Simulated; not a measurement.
# A sum rule for BaO

BaO (space group Fm3̄m, No. 225); a = 5.500 Å. The program computed the response with PBE, from independent transitions between the bands, on a mesh of 6 × 6 × 6 k-points, with Gaussian lines of 0.25 eV full width.

By the Kramers–Kronig relation, ε₂ at all energies fixes ε₁ at zero, which with the ions held still is ε∞.

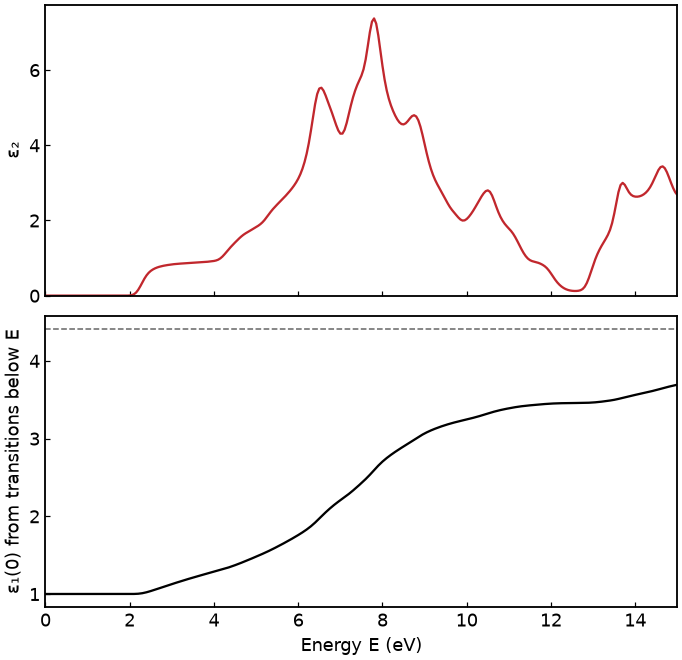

The lower curve adds up the transitions by ε₁(0) = 1 + (2/π) ∫ ε₂(E)/E dE, from zero to the energy on the axis. The dashed line marks where the run's own curve of ε₁ starts, 4.40. Half of what exceeds 1 is reached at 8.0 eV; transitions above 10 eV add 1.16. The integral ends at 3.69; the missing 0.71 belongs to transitions beyond the plot. Weighted with E instead of 1/E, the same integral counts electrons: up to 15 eV it comes to 5.3 electrons for each BaO.

Local fields, left out here, as a rule lower ε∞. The attraction between electron and hole is left out; it would move strength to lower energies. Since PBE tends to underestimate gaps, a measured ε∞ is probably lower.

Run time: 3.8 s on 4 threads of Intel Xeon Platinum 8488C (Sapphire Rapids), shared host (SCF and optical response, PBE, BaO, 2 atoms, k-mesh 7×7×7, cutoff 420 eV, dense mesh 6×6×6).
